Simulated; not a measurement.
# WS₂: zone-centre modes as displacements

Tungstenite (WS₂), hexagonal, space group P6₃/mmc (No. 194), a = 3.146 Å and c = 12.698 Å. Drawn are three of the zone-centre modes. The arrows give direction and relative size of each atom's displacement. Modes computed with PBEsol by linear response, at the computed lattice constants.

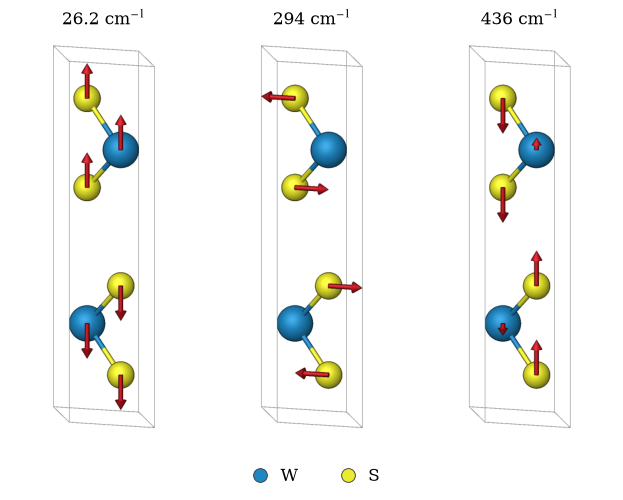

The mode at 26.2 cm⁻¹: W has 74 % of the kinetic energy. It absorbs no infrared light. The mode at 294 cm⁻¹ is twofold, so the motion can also point elsewhere; in it the W atoms stay at rest and the S atoms move. It absorbs no infrared light. The mode at 436 cm⁻¹: S has 74 % of the kinetic energy. It absorbs no infrared light.

Its layers are held together partly by dispersion forces, which PBEsol leaves out, so spacings and soft modes between them are uncertain.

Run time: 79 s on 4 threads of Arm Neoverse V1, shared host (DFPT phonons, PBEsol, WS2, 6 atoms, k-mesh 9×9×2, cutoff 420 eV).
